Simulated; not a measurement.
Geometry relaxation of W8Cl (part 1 of 4)

System: W8Cl (slab, 18 atoms in the cell).
Method: DFT PBE+D3(BJ), scalar-relativistic, plane waves, PAW, no spin polarisation.

The structure derives from an entry of the Crystallography Open Database. The input holds or restrains some coordinates. Forces given for the steps count only the free coordinates. It belongs to a series of runs on one base structure; here: 1 Cl2 a cell, flat, over a top W site.

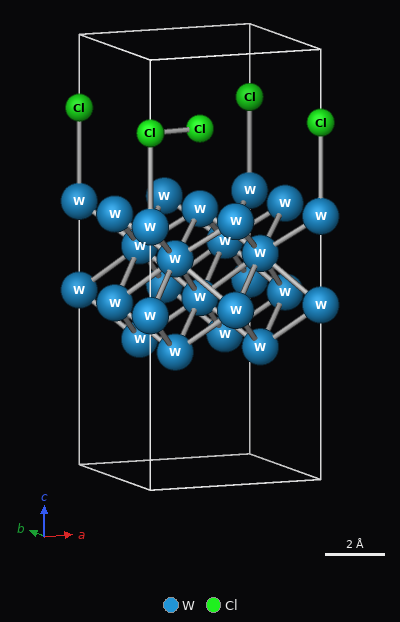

Figure 1. The input geometry (ball-and-stick view of the cell of the calculation, with the vacuum cut short, seen slightly off an axis). An atom can appear more than once, as a periodic image.

**Input file**
```yaml
crystal:
  lattice:
    - [6.3187499463, 0.0, 0.0]
    - [0.0, 6.3187499463, 0.0]
    - [0.0, 0.0, 22.7390624597]
  atoms:
    - { symbol: W, position: [0.25, 0.75, 0.3518174953] }
    - { symbol: W, position: [0.25, 0.25, 0.3518174953] }
    - { symbol: W, position: [0.75, 0.75, 0.3518174953] }
    - { symbol: W, position: [0.75, 0.25, 0.3518174953] }
    - { symbol: W, position: [0.5, 0.5, 0.4212877072] }
    - { symbol: W, position: [0.5, 0.0, 0.4212877072] }
    - { symbol: W, position: [0.0, 0.5, 0.4212877072] }
    - { symbol: W, position: [0.0, 0.0, 0.4212877072] }
    - { symbol: W, position: [0.75, 0.25, 0.4941014639] }
    - { symbol: W, position: [0.75, 0.75, 0.4941014639] }
    - { symbol: W, position: [0.25, 0.25, 0.4941014639] }
    - { symbol: W, position: [0.25, 0.75, 0.4941014639] }
    - { symbol: W, position: [0.0, 0.0, 0.5564681921] }
    - { symbol: W, position: [0.0, 0.5, 0.5564681921] }
    - { symbol: W, position: [0.5, 0.0, 0.5564681921] }
    - { symbol: W, position: [0.5, 0.5, 0.5564681921] }
    - { symbol: Cl, position: [0.0, 0.0, 0.6989542777] }
    - { symbol: Cl, position: [0.312045518, 0.0512183869, 0.6989542777] }
basis:
  ecutwfc: 420
kpoints:
  mp_grid: { grid: [3, 3, 1] }
hamiltonian:
  xc: pbe
  dispersion: d3bj
scf:
  occupations: { method: gaussian, width: 0.1 }
output:
  forces: true
  eigenvalues: true
  write_density: true
  write_potential: true
  elf: true
  volumetric_format: npy
relax:
  adjacent_minimum: "off"
  f_tol: 0.04
  max_steps: 100
  constraints: [{ sites: [0, 1, 2, 3, 4, 5, 6, 7] }]
efield:
  axis: 3
  dipole_correction: true
  ramp_width: 0.04
```

Run as:
```bash
dft run input.yaml --threads 4 --pin off --max-ram 10240MiB --backend cpu --events-out ev --progress --plain --runs-dir out
```

**Log**
```
Engine: dft, x86_64-unknown-linux-gnu
Pseudopotentials: kind: paw
Pseudopotential: W, paw, valence charge 14, recommended cutoff 420 eV (normal), W.paw
Pseudopotential: Cl, paw, valence charge 7, recommended cutoff 420 eV (normal), Cl.paw
Functional definition: PBE
  parameter kappa = 0.804
  parameter beta = 0.06672455060314922
  exchange = pbe_x(kappa = kappa, mu = beta*pi^2/3)
  correlation = pbe_c(beta = beta)
Crystal: 18 atoms, lattice volume = 907.893 Å³
Basis set: ecut = 420 eV, 17799 PW (Γ), exchange–correlation on 90×90×320 points (8 copies of the dense FFT grid, shifted against one another)
Bands: 143, of which v1, the nominal top of the filled ones, is band 119 counted from 1 (118 counted from 0)
Symmetry: 1 space group operations
Space group: P1 (ITA 1), of the structure as read, at distance tolerance 9.7e-5 Å
k-points: 5 of 9 (time reversal used)
Non-local potential: W, projectors of the file, l = 0: 3, l = 1: 2, l = 2: 2, l = 3: 1
Non-local potential: Cl, projectors of the file, l = 0: 2, l = 1: 2, l = 2: 2
PAW form: soft (Blöchl's): semilocal exchange-correlation on the pseudo side does not see the compensation charge
PAW one-centre angular grid: W, 590 points (default); XC on 64 Gauss nodes
PAW one-centre angular grid: Cl, 110 points (default); XC on 64 Gauss nodes
Initial density: superposition of atomic densities (neutral atoms: chi_scale 0, normalization atom), corrected by the library's trained network
Initial wavefunctions: pseudopotential atomic-orbital guess
Functional: x = pbe(κ = 0.804, μ = 0.2195149727645171), c = pbe(β = 0.06672455060314922)
SCF iter   1: F=—  HF=-168303.136210 eV  |F-HF|=—  |Δ(HF+E_count)|=         —  Δρ=6.58e-3  dr2=2.77e0  ethr=1.77e-3  p=-0.024 e·Å  D=-4.81e-3 V/Å  ΔV_dip=0.11 eV  dr2_dipole=3.27e-1  V_vac-E_F(+/−)=4.68/4.57 eV  ⟨swp⟩=9.0  Hψ=3482  notcnv=0
efield: sawtooth ramp at fractional position 0.0054 (placed from the atoms, in the widest stretch of the axis that holds none; the zero of the levels goes with the place), width 0.0400; the density the first Hamiltonian is built on has a dipole p = -0.024 e·Å; the dipole correction subtracts the counter field D = -4.81e-3 V/Å, which shifts the + side's vacuum level by +0.11 eV against the − side's; the planar-averaged density in the ramp window peaks in size at 6.5e-5 e/Å³
preconditioner: auto → LDOS  [insulator: Δε(μ)=0.176 eV  Ē_g=4.789 eV  σ=0.100 eV  W_gap=0.57  n_scr=154 (ndim 8)  ℏωp=12.9 eV  f_vac=0.565  D(μ)=12.84/eV (n_scr^D=66)  ε∞_Penn≈8.3  β→1.0]
SCF iter   2: F=—  HF=-168304.856149 eV  |F-HF|=—  |Δ(HF+E_count)|=    1.72e0  Δρ=2.11e-2  dr2=4.38e1  ethr=1.16e-3  p=0.153 e·Å  D=3.05e-2 V/Å  ΔV_dip=-0.69 eV  dr2_dipole=1.94e1  V_vac-E_F(+/−)=3.49/4.19 eV  ⟨swp⟩=3.2  Hψ=1167  notcnv=0  defer=74  recentre
SCF iter   3: F=—  HF=-168303.073017 eV  |F-HF|=—  |Δ(HF+E_count)|=    1.78e0  Δρ=5.30e-3  dr2=1.97e0  ethr=1.16e-3  p=-0.065 e·Å  D=-1.30e-2 V/Å  ΔV_dip=0.30 eV  dr2_dipole=3.92e-1  V_vac-E_F(+/−)=4.76/4.46 eV  ⟨swp⟩=3.2  Hψ=1165  notcnv=0  defer=4
SCF iter   4: F=—  HF=-168302.950916 eV  |F-HF|=—  |Δ(HF+E_count)|=   1.22e-1  Δρ=2.43e-3  dr2=2.49e-1  ethr=8.27e-4  p=-0.050 e·Å  D=-9.88e-3 V/Å  ΔV_dip=0.22 eV  dr2_dipole=2.82e-2  V_vac-E_F(+/−)=4.55/4.33 eV  ⟨swp⟩=2.4  Hψ=847  notcnv=0  defer=51
SCF iter   5: F=—  HF=-168302.945757 eV  |F-HF|=—  |Δ(HF+E_count)|=   5.16e-3  Δρ=1.53e-3  dr2=2.09e-1  ethr=1.05e-4  p=-0.075 e·Å  D=-1.49e-2 V/Å  ΔV_dip=0.34 eV  dr2_dipole=1.12e-1  V_vac-E_F(+/−)=4.54/4.20 eV  ⟨swp⟩=2.0  Hψ=812  notcnv=0  defer=51
SCF iter   6: F=—  HF=-168302.942842 eV  |F-HF|=—  |Δ(HF+E_count)|=   2.91e-3  Δρ=4.71e-4  dr2=5.43e-3  ethr=8.76e-5  p=-0.094 e·Å  D=-1.87e-2 V/Å  ΔV_dip=0.43 eV  dr2_dipole=1.61e-4  V_vac-E_F(+/−)=4.60/4.18 eV  ⟨swp⟩=1.0  Hψ=645  notcnv=0  defer=51
SCF iter   7: F=—  HF=-168302.942239 eV  |F-HF|=—  |Δ(HF+E_count)|=   6.03e-4  Δρ=1.64e-4  dr2=1.86e-3  ethr=2.28e-6  p=-0.096 e·Å  D=-1.91e-2 V/Å  ΔV_dip=0.43 eV  dr2_dipole=4.34e-4  V_vac-E_F(+/−)=4.61/4.17 eV  ⟨swp⟩=2.0  Hψ=1043  notcnv=0  defer=67
SCF iter   8: F=—  HF=-168302.942244 eV  |F-HF|=—  |Δ(HF+E_count)|=   4.75e-6  Δρ=1.64e-4  dr2=2.47e-3  ethr=7.80e-7  p=-0.095 e·Å  D=-1.90e-2 V/Å  ΔV_dip=0.43 eV  dr2_dipole=1.22e-3  V_vac-E_F(+/−)=4.60/4.17 eV  ⟨swp⟩=2.0  Hψ=776  notcnv=0  defer=67
SCF iter   9: F=—  HF=-168302.942210 eV  |F-HF|=—  |Δ(HF+E_count)|=   3.40e-5  Δρ=9.21e-5  dr2=6.53e-4  ethr=7.80e-7  p=-0.096 e·Å  D=-1.92e-2 V/Å  ΔV_dip=0.44 eV  dr2_dipole=3.37e-4  V_vac-E_F(+/−)=4.61/4.17 eV  ⟨swp⟩=1.0  Hψ=646  notcnv=0  defer=67
SCF iter  10: F=—  HF=-168302.942204 eV  |F-HF|=—  |Δ(HF+E_count)|=   5.98e-6  Δρ=4.84e-5  dr2=1.46e-4  ethr=2.75e-7  p=-0.097 e·Å  D=-1.92e-2 V/Å  ΔV_dip=0.44 eV  dr2_dipole=6.84e-5  V_vac-E_F(+/−)=4.61/4.17 eV  ⟨swp⟩=1.0  Hψ=646  notcnv=0  defer=67
SCF iter  11: F=—  HF=-168302.942203 eV  |F-HF|=—  |Δ(HF+E_count)|=   9.88e-7  Δρ=2.72e-5  dr2=5.40e-5  ethr=6.13e-8  p=-0.097 e·Å  D=-1.93e-2 V/Å  ΔV_dip=0.44 eV  dr2_dipole=2.48e-5  V_vac-E_F(+/−)=4.61/4.17 eV  ⟨swp⟩=1.8  Hψ=742  notcnv=0  defer=67
SCF iter  12: F=-168302.942188 eV  HF=-168302.942202 eV  |F-HF|=1.42e-5  |Δ(HF+E_count)|=   8.87e-7  Δρ=1.40e-5  dr2=1.07e-5  ethr=1.68e-8  p=-0.097 e·Å  D=-1.93e-2 V/Å  ΔV_dip=0.44 eV  dr2_dipole=4.64e-6  V_vac-E_F(+/−)=4.61/4.17 eV  ⟨swp⟩=40.8  Hψ=7515  notcnv=0
SCF 1 converged in 12 iterations: F = -168302.942188 eV  dr2 = 1.07e-5
  greatest PAW one-centre occupation: 1.000 electrons in one spin orbital (limit 2), on the W atom at site 6 (counted from 0), in its partial waves of l = 0
relax step   1: F+E_penalty+E_count = -168302.94218806 eV  Δ(F+E_penalty+E_count) = +0.000e0 eV  max|allowed force component| = 2.853e0 eV/Å  Δτ_max = 0.0000 Å  (12 SCF iters, dr2 threshold 4.00e-5 eV, accepted)
Initial density: handed on by an earlier stage of this run
Initial wavefunctions: those handed on with the density
SCF iter   1: F=—  HF=-168304.196538 eV  |F-HF|=—  |Δ(HF+E_count)|=         —  Δρ=1.60e-2  dr2=1.80e1  ethr=3.10e-3  p=-0.097 e·Å  D=-1.93e-2 V/Å  ΔV_dip=0.44 eV  dr2_dipole=8.14e0  V_vac-E_F(+/−)=4.70/4.26 eV  ⟨swp⟩=4.0  Hψ=1510  notcnv=0  defer=41
efield: sawtooth ramp at fractional position 0.0054 (handed on by an earlier solve), width 0.0400; the density the first Hamiltonian is built on has a dipole p = -0.097 e·Å; the dipole correction subtracts the counter field D = -1.93e-2 V/Å, which shifts the + side's vacuum level by +0.44 eV against the − side's; the planar-averaged density in the ramp window peaks in size at 2.6e-6 e/Å³
preconditioner: auto → LDOS  [metal: Δε(μ)=0.026 eV  Ē_g=4.724 eV  σ=0.100 eV  W_gap=0.15  n_scr=154 (ndim 8)  ℏωp=12.9 eV  f_vac=0.566  D(μ)=22.68/eV (n_scr^D=130)  β→1.0]
SCF iter   2: F=—  HF=-168303.788457 eV  |F-HF|=—  |Δ(HF+E_count)|=   4.08e-1  Δρ=7.10e-3  dr2=3.31e0  ethr=3.10e-3  p=-0.298 e·Å  D=-5.95e-2 V/Å  ΔV_dip=1.35 eV  dr2_dipole=1.22e0  V_vac-E_F(+/−)=5.48/4.13 eV  ⟨swp⟩=2.0  Hψ=856  notcnv=0  defer=56
SCF iter   3: F=—  HF=-168303.662344 eV  |F-HF|=—  |Δ(HF+E_count)|=   1.26e-1  Δρ=2.33e-3  dr2=3.63e-1  ethr=1.39e-3  p=-0.231 e·Å  D=-4.60e-2 V/Å  ΔV_dip=1.05 eV  dr2_dipole=9.25e-2  V_vac-E_F(+/−)=5.16/4.12 eV  ⟨swp⟩=2.0  Hψ=1111  notcnv=0  defer=60
SCF iter   4: F=—  HF=-168303.640431 eV  |F-HF|=—  |Δ(HF+E_count)|=   2.19e-2  Δρ=1.04e-3  dr2=7.21e-2  ethr=1.52e-4  p=-0.222 e·Å  D=-4.42e-2 V/Å  ΔV_dip=1.01 eV  dr2_dipole=2.91e-2  V_vac-E_F(+/−)=5.18/4.17 eV  ⟨swp⟩=2.0  Hψ=898  notcnv=0  defer=63
SCF iter   5: F=—  HF=-168303.639104 eV  |F-HF|=—  |Δ(HF+E_count)|=   1.33e-3  Δρ=4.16e-4  dr2=1.15e-2  ethr=3.03e-5  p=-0.216 e·Å  D=-4.31e-2 V/Å  ΔV_dip=0.98 eV  dr2_dipole=5.17e-5  V_vac-E_F(+/−)=5.16/4.18 eV  ⟨swp⟩=2.0  Hψ=971  notcnv=0  defer=63
SCF iter   6: F=—  HF=-168303.638742 eV  |F-HF|=—  |Δ(HF+E_count)|=   3.62e-4  Δρ=1.83e-4  dr2=2.33e-3  ethr=4.82e-6  p=-0.215 e·Å  D=-4.29e-2 V/Å  ΔV_dip=0.98 eV  dr2_dipole=1.04e-3  V_vac-E_F(+/−)=5.17/4.19 eV  ⟨swp⟩=2.0  Hψ=913  notcnv=0  defer=63
SCF iter   7: F=—  HF=-168303.638646 eV  |F-HF|=—  |Δ(HF+E_count)|=   9.58e-5  Δρ=7.83e-5  dr2=1.16e-4  ethr=9.78e-7  p=-0.217 e·Å  D=-4.33e-2 V/Å  ΔV_dip=0.98 eV  dr2_dipole=4.16e-6  V_vac-E_F(+/−)=5.17/4.19 eV  ⟨swp⟩=2.0  Hψ=898  notcnv=0  defer=63
SCF iter   8: F=-168303.638615 eV  HF=-168303.638646 eV  |F-HF|=3.10e-5  |Δ(HF+E_count)|=   1.39e-7  Δρ=4.79e-5  dr2=4.53e-5  ethr=4.20e-8  p=-0.217 e·Å  D=-4.33e-2 V/Å  ΔV_dip=0.99 eV  dr2_dipole=1.31e-6  V_vac-E_F(+/−)=5.17/4.19 eV  ⟨swp⟩=40.2  Hψ=8662  notcnv=0
SCF 2 converged in 8 iterations: F = -168303.638615 eV  dr2 = 4.53e-5
  greatest PAW one-centre occupation: 1.000 electrons in one spin orbital (limit 2), on the W atom at site 4 (counted from 0), in its partial waves of l = 0
relax step   2: F+E_penalty+E_count = -168303.63861505 eV  Δ(F+E_penalty+E_count) = -6.964e-1 eV  max|allowed force component| = 2.842e0 eV/Å  Δτ_max = 0.1943 Å  (8 SCF iters, dr2 threshold 1.00e-4 eV, accepted)
[... from here on the SCF iterations and repeated set-up lines of each step are left out, up to the last step ...]
SCF 3 converged in 7 iterations: F = -168304.514876 eV  dr2 = 2.09e-5
relax step   3: F+E_penalty+E_count = -168304.51487619 eV  Δ(F+E_penalty+E_count) = -8.763e-1 eV  max|allowed force component| = 3.149e0 eV/Å  Δτ_max = 0.1948 Å  (7 SCF iters, dr2 threshold 1.00e-4 eV, accepted)
SCF 4 converged in 7 iterations: F = -168305.793482 eV  dr2 = 4.06e-5
relax step   4: F+E_penalty+E_count = -168305.79348175 eV  Δ(F+E_penalty+E_count) = -1.279e0 eV  max|allowed force component| = 3.534e0 eV/Å  Δτ_max = 0.1945 Å  (7 SCF iters, dr2 threshold 1.00e-4 eV, accepted)
SCF 5 converged in 7 iterations: F = -168307.189189 eV  dr2 = 1.21e-5
relax step   5: F+E_penalty+E_count = -168307.18918904 eV  Δ(F+E_penalty+E_count) = -1.396e0 eV  max|allowed force component| = 2.352e0 eV/Å  Δτ_max = 0.1949 Å  (7 SCF iters, dr2 threshold 1.00e-4 eV, accepted)
SCF 6 converged in 6 iterations: F = -168307.845498 eV  dr2 = 3.27e-5
relax step   6: F+E_penalty+E_count = -168307.84549756 eV  Δ(F+E_penalty+E_count) = -6.563e-1 eV  max|allowed force component| = 9.575e-1 eV/Å  Δτ_max = 0.1950 Å  (6 SCF iters, dr2 threshold 1.00e-4 eV, accepted)
SCF 7 converged in 6 iterations: F = -168308.065134 eV  dr2 = 8.58e-5
relax step   7: F+E_penalty+E_count = -168308.06513386 eV  Δ(F+E_penalty+E_count) = -2.196e-1 eV  max|allowed force component| = 3.733e-1 eV/Å  Δτ_max = 0.1946 Å  (6 SCF iters, dr2 threshold 1.00e-4 eV, accepted)
SCF 8 converged in 6 iterations: F = -168308.166752 eV  dr2 = 7.56e-6
relax step   8: F+E_penalty+E_count = -168308.16675243 eV  Δ(F+E_penalty+E_count) = -1.016e-1 eV  max|allowed force component| = 1.972e-1 eV/Å  Δτ_max = 0.2000 Å  (6 SCF iters, dr2 threshold 2.12e-5 eV, accepted)
SCF 9 converged in 6 iterations: F = -168308.263532 eV  dr2 = 4.83e-6
relax step   9: F+E_penalty+E_count = -168308.26353180 eV  Δ(F+E_penalty+E_count) = -9.678e-2 eV  max|allowed force component| = 2.347e-1 eV/Å  Δτ_max = 0.1951 Å  (6 SCF iters, dr2 threshold 5.91e-6 eV, accepted)
SCF 10 converged in 6 iterations: F = -168308.380141 eV  dr2 = 8.42e-6
relax step  10: F+E_penalty+E_count = -168308.38014089 eV  Δ(F+E_penalty+E_count) = -1.166e-1 eV  max|allowed force component| = 3.394e-1 eV/Å  Δτ_max = 0.1951 Å  (6 SCF iters, dr2 threshold 1.54e-5 eV, accepted)
SCF 11 converged in 6 iterations: F = -168308.501253 eV  dr2 = 7.78e-6
relax step  11: F+E_penalty+E_count = -168308.50125305 eV  Δ(F+E_penalty+E_count) = -1.211e-1 eV  max|allowed force component| = 4.960e-1 eV/Å  Δτ_max = 0.1939 Å  (6 SCF iters, dr2 threshold 1.00e-4 eV, accepted)
SCF 12 converged in 5 iterations: F = -168308.675226 eV  dr2 = 1.73e-5
relax step  12: F+E_penalty+E_count = -168308.67522597 eV  Δ(F+E_penalty+E_count) = -1.740e-1 eV  max|allowed force component| = 5.758e-1 eV/Å  Δτ_max = 0.1950 Å  (5 SCF iters, dr2 threshold 1.00e-4 eV, accepted)
SCF 13 converged in 5 iterations: F = -168308.850548 eV  dr2 = 2.26e-5
relax step  13: F+E_penalty+E_count = -168308.85054773 eV  Δ(F+E_penalty+E_count) = -1.753e-1 eV  max|allowed force component| = 4.860e-1 eV/Å  Δτ_max = 0.1967 Å  (5 SCF iters, dr2 threshold 1.00e-4 eV, accepted)
SCF 14 converged in 5 iterations: F = -168308.997394 eV  dr2 = 4.29e-5
relax step  14: F+E_penalty+E_count = -168308.99739413 eV  Δ(F+E_penalty+E_count) = -1.468e-1 eV  max|allowed force component| = 4.407e-1 eV/Å  Δτ_max = 0.1939 Å  (5 SCF iters, dr2 threshold 1.00e-4 eV, accepted)
SCF 15 converged in 5 iterations: F = -168309.107416 eV  dr2 = 1.44e-5
relax step  15: F+E_penalty+E_count = -168309.10741597 eV  Δ(F+E_penalty+E_count) = -1.100e-1 eV  max|allowed force component| = 4.307e-1 eV/Å  Δτ_max = 0.1955 Å  (5 SCF iters, dr2 threshold 1.00e-4 eV, accepted)
SCF 16 converged in 5 iterations: F = -168309.164614 eV  dr2 = 2.18e-5
relax step  16: F+E_penalty+E_count = -168309.16461376 eV  Δ(F+E_penalty+E_count) = -5.720e-2 eV  max|allowed force component| = 2.789e-1 eV/Å  Δτ_max = 0.1964 Å  (5 SCF iters, dr2 threshold 1.00e-4 eV, accepted)
SCF 17 converged in 5 iterations: F = -168309.192532 eV  dr2 = 8.05e-6
relax step  17: F+E_penalty+E_count = -168309.19253240 eV  Δ(F+E_penalty+E_count) = -2.792e-2 eV  max|allowed force component| = 4.248e-2 eV/Å  Δτ_max = 0.1334 Å  (5 SCF iters, dr2 threshold 3.26e-5 eV, accepted)
```

Run time: the PBE+D3(BJ) relaxation behind this (18 atoms in its input) took 13 min on 4 threads of Intel Xeon at 2.5 GHz (Skylake/Cascade Lake), with a peak memory of 2.7 GiB. The host was shared, and the program was a development build.
